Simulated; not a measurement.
# MgH₂: a phonon dispersion with imaginary modes

MgH₂ in the cubic space group Fm3̄m; a = 4.729 Å. The plot shows phonons computed with PBEsol by linear response on a 4 × 4 × 4 mesh of wavevectors (a plane-wave cutoff of 1143 eV and 16 × 16 × 16 k-points), at the computed lattice constants.

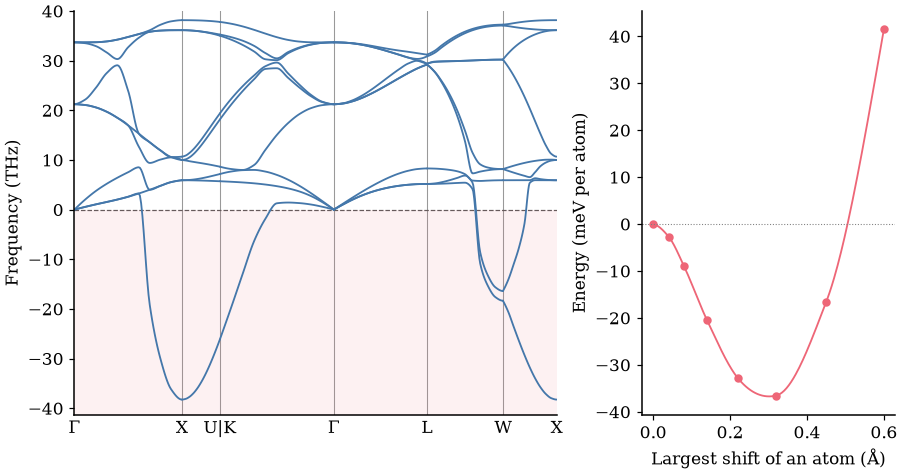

What lies below zero in the plot are imaginary frequencies. Two branches dip below zero; the softest mode has 38.26i THz, at X. In the harmonic approximation the energy therefore falls when the atoms are displaced along that mode, so this structure of MgH₂ isn't a minimum of the energy with PBEsol. In it H has 100 % of the kinetic energy. The right-hand panel shows the energy as the atoms are moved along this pattern in the fixed cell: it falls to −36.5 meV per atom at a shift of about 0.32 Å and then rises again, one side of a double well. Interpolated over the whole Brillouin zone, roughly 6 % of the modes are imaginary.

Whether MgH₂ takes this structure at room conditions isn't tested here.

Run time: 12 min on 4 threads of Arm Neoverse V2, shared host (DFPT phonons, PBEsol, MgH2, 3 atoms, k-mesh 16×16×16, cutoff 1142.9 eV, q-mesh 4×4×4).
